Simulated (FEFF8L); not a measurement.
# EXAFS of LiVO₂ at the V K edge

LiVO₂, trigonal, space group R3̄m (No. 166); a = 2.837 Å and c = 14.773 Å. The EXAFS of the V atoms was computed with FEFF from the structure: scattering paths within 5 Å, amplitude factor 0.9. Left: the oscillations, weighted by k². Right: the size of their Fourier transform over k from 3 to 14.5 1/Å. Ticks at the foot mark the neighbours' distances.

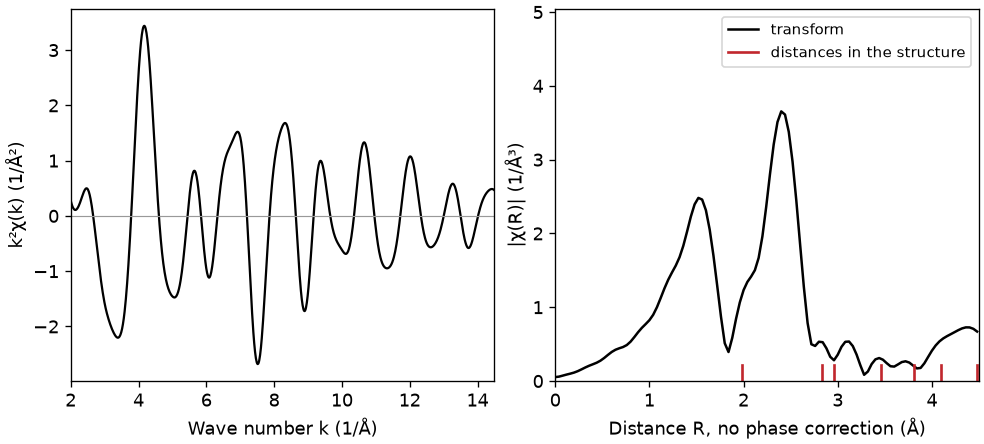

The transform's first clear peak stands at 1.53 Å, 0.45 Å short of the nearest shell (six O at 1.98 Å): without a phase correction peaks appear at too small a distance. Farther out follow six V at 2.84 Å, six Li at 2.96 Å and six O at 3.46 Å. The highest peak lies at 2.41 Å. Thermal motion is put in for 77 K by a Debye model, whose Debye temperature of 690 K is assumed. One Debye temperature serves for all pairs, so stiff bonds are damped too much and soft ones too little.

The run (FEFF8L, EXAFS paths, LiVO2, core hole full) took 0.55 s on 1 thread of Arm Neoverse V2, shared host.
